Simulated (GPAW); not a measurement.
# KBr: what the settings do to the optical spectrum

Settings are changed, step by step, from a base run on KBr.

Program: GPAW 26.7.0. Level of theory: DFT, PBE, plane-wave PAW (GPAW data sets), scalar-relativistic, RPA, optical limit. Results are calculated unless marked as measured.

## Step 1: The starting structure

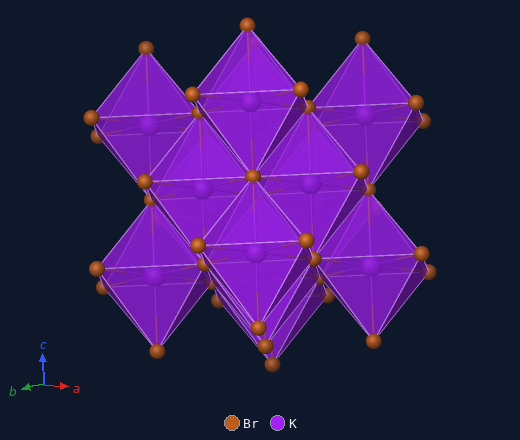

The cell as given, from a free direction (bromine orange, potassium purple). This picture shows the conventional cell, with its axes. Some periodic images of atoms are drawn too.

## Step 2: Ground state

First the ground state: is it a metal or has it a gap?

This step: DFT, PBE, plane-wave PAW (GPAW data sets), scalar-relativistic, ground state (GPAW 26.7.0).

The input, gs.py:

```python
from ase import Atoms
from ase.dft.bandgap import bandgap
from gpaw import GPAW, PW, FermiDirac

atoms = Atoms(['Br', 'K'],
              cell=[[0.000000000000, 3.300000000000, 3.300000000000],
                    [3.300000000000, 0.000000000000, 3.300000000000],
                    [3.300000000000, 3.300000000000, 0.000000000000]],
              scaled_positions=[[0.500000000000, 0.500000000000, 0.500000000000],
                                [0.000000000000, 0.000000000000, 0.000000000000]],
              pbc=[True, True, True])
atoms.calc = GPAW(mode=PW(450), xc='PBE', kpts={'size': (6, 6, 6), 'gamma': True},
                  occupations=FermiDirac(0.05), maxiter=150, txt='gs.txt')
print('energy (eV)', atoms.get_potential_energy())
print('Fermi level (eV)', atoms.calc.get_fermi_level())
print('valence electrons', atoms.calc.get_number_of_electrons())
print('gap (eV)', bandgap(atoms.calc, output=None)[0])
print('direct gap (eV)', bandgap(atoms.calc, direct=True, output=None)[0])
atoms.calc.write('gs.gpw')
```

Command:

```console
> OMP_NUM_THREADS=1 python gs.py
```

Numbers of over 12 decimals in the logs are rounded to 6 here.

The log of the run:

```text
__  _  _
 | _ |_)|_||  |
 |__||  | ||/\| - 26.7.0

Versions:
  Python: 3.12.14
  ASE:    3.29.0
  Numpy:  2.5.5
  Scipy:  1.18.1
  Libxc:  7.0.0

Input parameters:
  mode=PW(ecut=450.000000),
  kpts=MonkhorstPack(size=(6, 6, 6), gamma=True),
  maxiter=150,
  occupations=Occupations(name='fermi-dirac', width=0.05, fixmagmom=False),
  xc=XC(name='PBE')

Diagonalizing LCAO Hamiltonian
Converting LCAO to pw mode

[...]
|          1 |       -12.477 |     2.000 |
|          2 |       -11.459 |     2.000 |
[...]
|          7 |        -0.198 |     2.000 |
|          8 |         4.244 |     0.000 |

Gap: 4.441 eV
Transition (v -> c):
  (s=0, k=0, n=7, [0.00, 0.00, 0.00]) -> (s=0, k=0, n=8, [0.00, 0.00, 0.00])
No difference between direct/indirect transitions

--- standard output ---
energy (eV) -6.361286
Fermi level (eV) 1.613030
valence electrons 16.0
gap (eV) 4.441477
direct gap (eV) 4.441477
[key lines of the parts left out:]
Converged in 9 steps
Free energy:      -6.361286
dipole moment: (-24.049596, -24.049596, -24.049596)  # |e|*Ang
```

Wall time 4.6 s (1 thread of Arm Neoverse V2, shared host); peak memory 0.14 GiB.

Numbers from this step:

* energy: -6.361 eV
* Fermi energy: 1.613 eV
* gap on the k-mesh: 4.441 eV
* direct gap on the mesh: 4.441 eV
* electrons: 16

There is a gap, 4.44 eV on this mesh (points off the mesh can give less), so no carriers' term is needed.

## Step 3: Bands for the response

At the fixed density, many empty bands are solved on the mesh of the response, since the spectrum sums over them.

This step: DFT, PBE, plane-wave PAW (GPAW data sets), scalar-relativistic, bands at fixed density (GPAW 26.7.0).

The input, nscf.py:

```python
from ase.dft.bandgap import bandgap
from gpaw import GPAW, FermiDirac

calc = GPAW('gs.gpw').fixed_density(kpts={'size': (16, 16, 16), 'gamma': True}, nbands=49, convergence={'bands': 43},
                                    occupations=FermiDirac(0.001), txt='nscf.txt')
print('gap (eV)', bandgap(calc, output=None)[0])
print('direct gap (eV)', bandgap(calc, direct=True, output=None)[0])
print('top band over the Fermi level (eV)', min(calc.get_eigenvalues(kpt=k)[42] for k in range(len(calc.get_ibz_k_points()))) - calc.get_fermi_level())
calc.write('full.gpw', mode='all')
```

Command:

```console
> OMP_NUM_THREADS=1 python nscf.py
```

The log of the run:

```text
Diagonalizing LCAO Hamiltonian
Converting LCAO to pw mode
convergence criteria:
- Maximum integral of absolute [eigenst]ate change: 4e-08 eV^2 / valence electron
maximum number of iterations: 150

SCF iterations
|iter     |      energy | eigst |  dens |
|iter:   1||             | +3.77 |       |
|iter:   2||             | +2.46 |       |
|iter:   3||             | +1.38 |       |
[...]
|iter:  14||             | -7.06 |       |
|iter:  15||             | -7.32 |       |
|iter:  16||             | -7.55c|       |
SCF steps: 16
  __  _  _
 | _ |_)|_||  |
 |__||  | ||/\| - 26.7.0

Versions:
  Python: 3.12.14
  ASE:    3.29.0
  Numpy:  2.5.5
  Scipy:  1.18.1
  Libxc:  7.0.0

Input parameters:
  mode=PW(ecut=450.000000),
  convergence={'bands': 43},
  gpts=array([24, 24, 24]),
  kpts=MonkhorstPack(size=(16, 16, 16), gamma=True),
  maxiter=150,
  nbands=49,
  occupations=Occupations(name='fermi-dirac', width=0.001, fixmagmom=False),
  parallel={},
  xc=XC(name='PBE')

--- standard output ---
gap (eV) 4.441477
direct gap (eV) 4.441477
top band over the Fermi level (eV) 30.056777
```

The job ended after 3.9 min (1 thread; peak memory 0.36 GiB).

## Step 4: Dielectric function, RPA

Local fields let the induced charge screen the field inside the cell, which as a rule lowers ε, most along directions where the density is uneven.

This step: DFT, PBE, plane-wave PAW (GPAW data sets), scalar-relativistic, RPA, optical limit (GPAW 26.7.0).

The input, df.py:

```python
from gpaw.response.df import DielectricFunction

df = DielectricFunction('full.gpw', frequencies={'type': 'nonlinear', 'domega0': 0.03, 'omega2': 8},
                        ecut=50,
                        eta=0.1,
                        nbands=43,
                        txt='df.txt')
for direction in ['x']:
    df.get_dielectric_function(xc='RPA', direction=direction, filename=f'df_{direction}.csv')
```

Command:

```console
> OMP_NUM_THREADS=1 python df.py
```

The log of the run:

```text
Using integrator: PointIntegrator
NonLinearFrequencyDescriptor(from 0.000 to 63.145 eV, 494 points)
Nonperiodic BCs:  [False False False]
Using integrator: PointIntegrator
NonLinearFrequencyDescriptor(from 0.000 to 63.145 eV, 494 points)
Nonperiodic BCs:  [False False False]

Calculating chi0 body with:
    Ground state adapter containing:
    Number of spins: 1
    Number of kpoints: 4096
    Number of irreducible kpoints: 145
    Number of completely occupied states: 8
    Number of partially occupied states: 8

    Linear response parametrization:
    q_c: [0.0, 0.0, 0.0]
[...]
Calculating chi0 optical extensions with:
    Ground state adapter containing:
    Number of spins: 1
    Number of kpoints: 4096
    Number of irreducible kpoints: 145
    Number of completely occupied states: 8
    Number of partially occupied states: 8

    Linear response parametrization:
    Number of frequency points: 494
    Planewave cutoff: 50.0
    Number of bands: 43
    Number of planewaves: 59
    Broadening (eta): 0.1
Integrating chi0 head and wings.

Symmetries of q_c:
    Direct symmetries (Uq -> q): 48
    Indirect symmetries (TUq -> q): 0
In total 48 allowed symmetries.

145 groups of equivalent kpoints. 96.4599609375% reduction.

Integral kind: spectral function wings
```

Wall time 26 s (1 thread); peak memory 0.3 GiB.

Numbers from this step:

| Property | Result |
| --- | --- |
| electronic dielectric constant ε∞, mean over x, y and z (by symmetry where fewer were run) | 2.357 |
| main peak of Im epsilon, first axis | 7.281 eV |

The Im ε, E ∥ x has structure finer than the step of the table below, so its rows give means over 2 eV, whole bins alone (the curve runs from 0 to 19.9 eV). Peaks (eV: height): 7.3: 2.98, 9.9: 2.50, 16.3: 1.33.

Values under the direct gap are tails of Lorentzian lines. Table of Im ε, E ∥ x by photon energy; means over each step:

```tsv
photon energy (eV)	Im ε, E ∥ x
2	0.00913
4	0.133
6	1.22
8	1.96
10	2.21
12	0.950
14	0.351
16	0.922
18	0.689
```

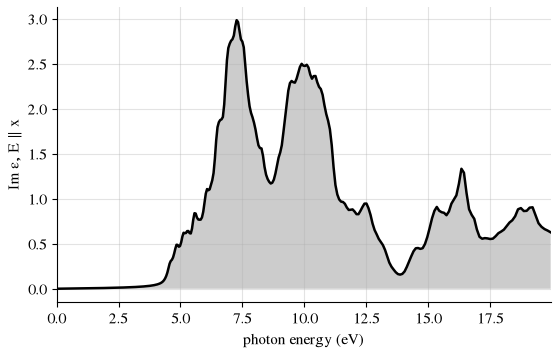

Im ε, E ∥ x, plotted against photon energy.

## Step 5: Tetrahedron sum

Another way to do the sum over the zone.

Changes to df.py since step 4:

```diff
@@ -6,2 +6,3 @@
                         nbands=43,
+                        integrationmode='tetrahedron integration',
                         txt='df.txt')
```

Command:

```console
> OMP_NUM_THREADS=1 python df.py
```

The log of the run:

```text
Using integrator: TetrahedronIntegrator
NonLinearFrequencyDescriptor(from 0.000 to 63.145 eV, 494 points)
Nonperiodic BCs:  [False False False]
Using integrator: TetrahedronIntegrator
NonLinearFrequencyDescriptor(from 0.000 to 63.145 eV, 494 points)
Nonperiodic BCs:  [False False False]

Calculating chi0 body with:
    Ground state adapter containing:
    Number of spins: 1
    Number of kpoints: 4096
    Number of irreducible kpoints: 145
    Number of completely occupied states: 8
    Number of partially occupied states: 8

    Linear response parametrization:
[...]
Calculating chi0 optical extensions with:
    Ground state adapter containing:
    Number of spins: 1
    Number of kpoints: 4096
    Number of irreducible kpoints: 145
    Number of completely occupied states: 8
    Number of partially occupied states: 8

    Linear response parametrization:
    Number of frequency points: 494
    Planewave cutoff: 50.0
    Number of bands: 43
    Number of planewaves: 59
    Broadening (eta): 0.1
Integrating chi0 head and wings.

Symmetries of q_c:
    Direct symmetries (Uq -> q): 48
    Indirect symmetries (TUq -> q): 0
In total 48 allowed symmetries.

145 groups of equivalent kpoints. 96.4599609375% reduction.
```

Run time: 29 s. Hardware: 1 thread; peak memory 0.31 GiB.

Numbers from this step:

```
electronic dielectric constant ε∞, mean over x, y and z (by symmetry where fewer were run) : 2.354
main peak of Im epsilon, first axis                                                        : 7.307 eV
```

The tetrahedron sum gives smoother curves; where it departs from the point sum, at least one of the two isn't converged on this mesh.

The Im ε has structure finer than the step of the table below, so its rows give means over 2 eV, whole bins alone (the curve runs from 0 to 19.9 eV). Peaks (eV: height): base run 7.3: 2.98, 9.9: 2.50, 16.3: 1.33; tetrahedron sum 7.3: 2.99, 9.9: 2.51, 16.3: 1.29, 18.6: 0.903.

The runs together. Table of Im ε by photon energy; means over each step:

```tsv
photon energy (eV)	base run	tetrahedron sum
2	0.00913	0.00903
4	0.133	0.124
6	1.22	1.21
8	1.96	1.97
10	2.21	2.22
12	0.950	0.941
14	0.351	0.348
16	0.922	0.921
18	0.689	0.689
```

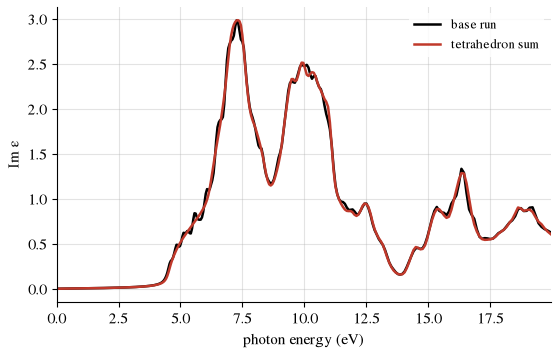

Im ε, plotted against photon energy.

ε∞ hardly moves (2.357 to 2.354) and the main peak goes from 7.28 to 7.31 eV, at about the same cost with the bands' step included (this step alone took 29 s, against 26 s).

## Step 6: Scissors of 1.5 eV

A scissors shift moves all empty bands up rigidly, as a cheap stand-in for the quasiparticle correction.

Changes to df.py since step 5:

```diff
@@ -6,3 +6,3 @@
                         nbands=43,
-                        integrationmode='tetrahedron integration',
+                        eshift=1.5,
                         txt='df.txt')
```

Command:

```console
> OMP_NUM_THREADS=1 python df.py
```

The log of the run:

```text
Using integrator: PointIntegrator
NonLinearFrequencyDescriptor(from 0.000 to 63.145 eV, 494 points)
Nonperiodic BCs:  [False False False]
Using integrator: PointIntegrator
NonLinearFrequencyDescriptor(from 0.000 to 63.145 eV, 494 points)
Nonperiodic BCs:  [False False False]

Calculating chi0 body with:
    Ground state adapter containing:
    Number of spins: 1
    Number of kpoints: 4096
    Number of irreducible kpoints: 145
    Number of completely occupied states: 8
    Number of partially occupied states: 8

    Linear response parametrization:
    q_c: [0.0, 0.0, 0.0]
[...]
Calculating chi0 optical extensions with:
    Ground state adapter containing:
    Number of spins: 1
    Number of kpoints: 4096
    Number of irreducible kpoints: 145
    Number of completely occupied states: 8
    Number of partially occupied states: 8

    Linear response parametrization:
    Number of frequency points: 494
    Planewave cutoff: 50.0
    Number of bands: 43
    Number of planewaves: 59
    Broadening (eta): 0.1
Integrating chi0 head and wings.

Symmetries of q_c:
    Direct symmetries (Uq -> q): 48
    Indirect symmetries (TUq -> q): 0
In total 48 allowed symmetries.

145 groups of equivalent kpoints. 96.4599609375% reduction.

Integral kind: spectral function wings
```

Wall time 26 s (1 thread); peak memory 0.3 GiB.

Read-outs, printed or worked out from the files:

| Property | Result |
| --- | --- |
| electronic dielectric constant ε∞, mean over x, y and z (by symmetry where fewer were run) | 2.187 |
| main peak of Im epsilon, first axis | 8.784 eV |
| centre of weight of the strongest loss peak in the window | 13.90 eV |

The Im ε has structure finer than the step of the table below, so its rows give means over 1 eV, whole bins alone (the curve runs from 0 to 19.9 eV). Peaks (eV: height): base run 7.3: 2.98, 9.9: 2.50, 16.3: 1.33; scissors of 1.5 eV 8.8: 3.00, 11.4: 2.52, 17.8: 1.34.

The runs together. The Im ε by photon energy; means over each step:

```tsv
photon energy (eV)	base run	scissors of 1.5 eV
1	0.00378	0.00215
2	0.00870	0.00467
3	0.0175	0.00813
4	0.0609	0.0139
5	0.502	0.0281
6	1.04	0.240
7	2.51	0.721
8	1.86	1.73
9	1.61	2.54
10	2.40	1.41
11	1.68	2.18
12	0.893	2.28
13	0.579	1.11
14	0.252	0.826
15	0.649	0.308
16	1.01	0.406
17	0.707	0.852
18	0.659	1.03
19	0.853	0.594
```

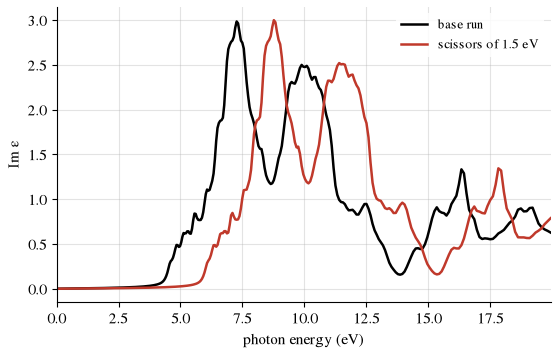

Im ε against photon energy.

ε∞ goes from 2.36 to 2.19 and the main peak goes from 7.28 to 8.78 eV, at about the same cost with the bands' step included (this step alone took 26 s, against 26 s).

## Step 7: Another setting tried

In this try the input is made faulty on purpose, to show what that does.

This step: DFT, PBE, plane-wave PAW (GPAW data sets), scalar-relativistic, linear-response TDDFT with the alda2 kernel, optical limit (GPAW 26.7.0).

The input, df.py:

```python
from gpaw.response.df import DielectricFunction

df = DielectricFunction('full.gpw', frequencies={'type': 'nonlinear', 'domega0': 0.03, 'omega2': 8},
                        ecut=50,
                        eta=0.1,
                        nbands=43,
                        txt='df.txt')
for direction in ['x']:
    df.get_dielectric_function(xc='ALDA2', direction=direction, filename=f'df_{direction}.csv')
```

Command:

```console
> OMP_NUM_THREADS=1 python df.py
```

The log of the run:

```text
Using integrator: PointIntegrator
NonLinearFrequencyDescriptor(from 0.000 to 63.145 eV, 494 points)
Nonperiodic BCs:  [False False False]
Using integrator: PointIntegrator
NonLinearFrequencyDescriptor(from 0.000 to 63.145 eV, 494 points)
Nonperiodic BCs:  [False False False]

Calculating chi0 body with:
    Ground state adapter containing:
    Number of spins: 1
    Number of kpoints: 4096
    Number of irreducible kpoints: 145
    Number of completely occupied states: 8
    Number of partially occupied states: 8

    Linear response parametrization:
    q_c: [0.0, 0.0, 0.0]
    Number of frequency points: 494
    Planewave cutoff: 50.0
    Number of bands: 43
    Number of planewaves: 59
    Broadening (eta): 0.1

Integrating chi0 body.

Symmetries of q_c:
    Direct symmetries (Uq -> q): 48
    Indirect symmetries (TUq -> q): 0
In total 48 allowed symmetries.

145 groups of equivalent kpoints. 96.4599609375% reduction.

Integral kind: spectral function

Calculating chi0 optical extensions with:
    Ground state adapter containing:
    Number of spins: 1
    Number of kpoints: 4096
    Number of irreducible kpoints: 145
    Number of completely occupied states: 8
    Number of partially occupied states: 8

    Linear response parametrization:
    Number of frequency points: 494
    Planewave cutoff: 50.0
    Number of bands: 43
    Number of planewaves: 59
    Broadening (eta): 0.1
Integrating chi0 head and wings.

Symmetries of q_c:
    Direct symmetries (Uq -> q): 48
    Indirect symmetries (TUq -> q): 0
In total 48 allowed symmetries.

145 groups of equivalent kpoints. 96.4599609375% reduction.

Integral kind: spectral function wings

--- standard output ---
[traceback left out]
AssertionError
```

The job ended after 26 s (1 thread; peak memory 0.3 GiB).

The run ended with an error.

The fault put into the input: a kernel that the program lacks.

The cure is a kernel that the program knows, such as RPA or ALDA.

## Step 8: ALDA kernel

The adiabatic LDA kernel adds short-range exchange and correlation to the response; in crystals it binds no excitons.

This step: DFT, PBE, plane-wave PAW (GPAW data sets), scalar-relativistic, linear-response TDDFT with the ALDA kernel, optical limit (GPAW 26.7.0).

Changes to df.py since step 7:

```diff
@@ -8,2 +8,2 @@
 for direction in ['x']:
-    df.get_dielectric_function(xc='ALDA2', direction=direction, filename=f'df_{direction}.csv')
+    df.get_dielectric_function(xc='ALDA', direction=direction, filename=f'df_{direction}.csv')
```

Command:

```console
> OMP_NUM_THREADS=1 python df.py
```

The log of the run:

```text
Using integrator: PointIntegrator
NonLinearFrequencyDescriptor(from 0.000 to 63.145 eV, 494 points)
Nonperiodic BCs:  [False False False]
Using integrator: PointIntegrator
NonLinearFrequencyDescriptor(from 0.000 to 63.145 eV, 494 points)
Nonperiodic BCs:  [False False False]

Calculating chi0 body with:
    Ground state adapter containing:
    Number of spins: 1
    Number of kpoints: 4096
    Number of irreducible kpoints: 145
    Number of completely occupied states: 8
    Number of partially occupied states: 8

    Linear response parametrization:
    q_c: [0.0, 0.0, 0.0]
[...]
Calculating chi0 optical extensions with:
    Ground state adapter containing:
    Number of spins: 1
    Number of kpoints: 4096
    Number of irreducible kpoints: 145
    Number of completely occupied states: 8
    Number of partially occupied states: 8

    Linear response parametrization:
    Number of frequency points: 494
    Planewave cutoff: 50.0
    Number of bands: 43
    Number of planewaves: 59
    Broadening (eta): 0.1
Integrating chi0 head and wings.

Symmetries of q_c:
    Direct symmetries (Uq -> q): 48
    Indirect symmetries (TUq -> q): 0
In total 48 allowed symmetries.

145 groups of equivalent kpoints. 96.4599609375% reduction.

Integral kind: spectral function wings
```

Run time: 27 s. Hardware: 1 thread; peak memory 0.61 GiB.

Read-outs, printed or worked out from the files:

| Property | Result |
| --- | --- |
| electronic dielectric constant ε∞, mean over x, y and z (by symmetry where fewer were run) | 2.561 |
| main peak of Im epsilon, first axis | 6.894 eV |

(Part 1 of 2 ends here.)

[Machine, clock and banner lines and Python warnings are left out of the logs.]

[Logs are printed without paths, hosts, clocks, repeated set-up lines and the standing remarks that a program may print on its own settings, such as how far it seeks lower states.]

[Hosts, paths, dates, database ids (printed as entryN), source tags and the programs' standing remarks are cut or masked in the printed files.]
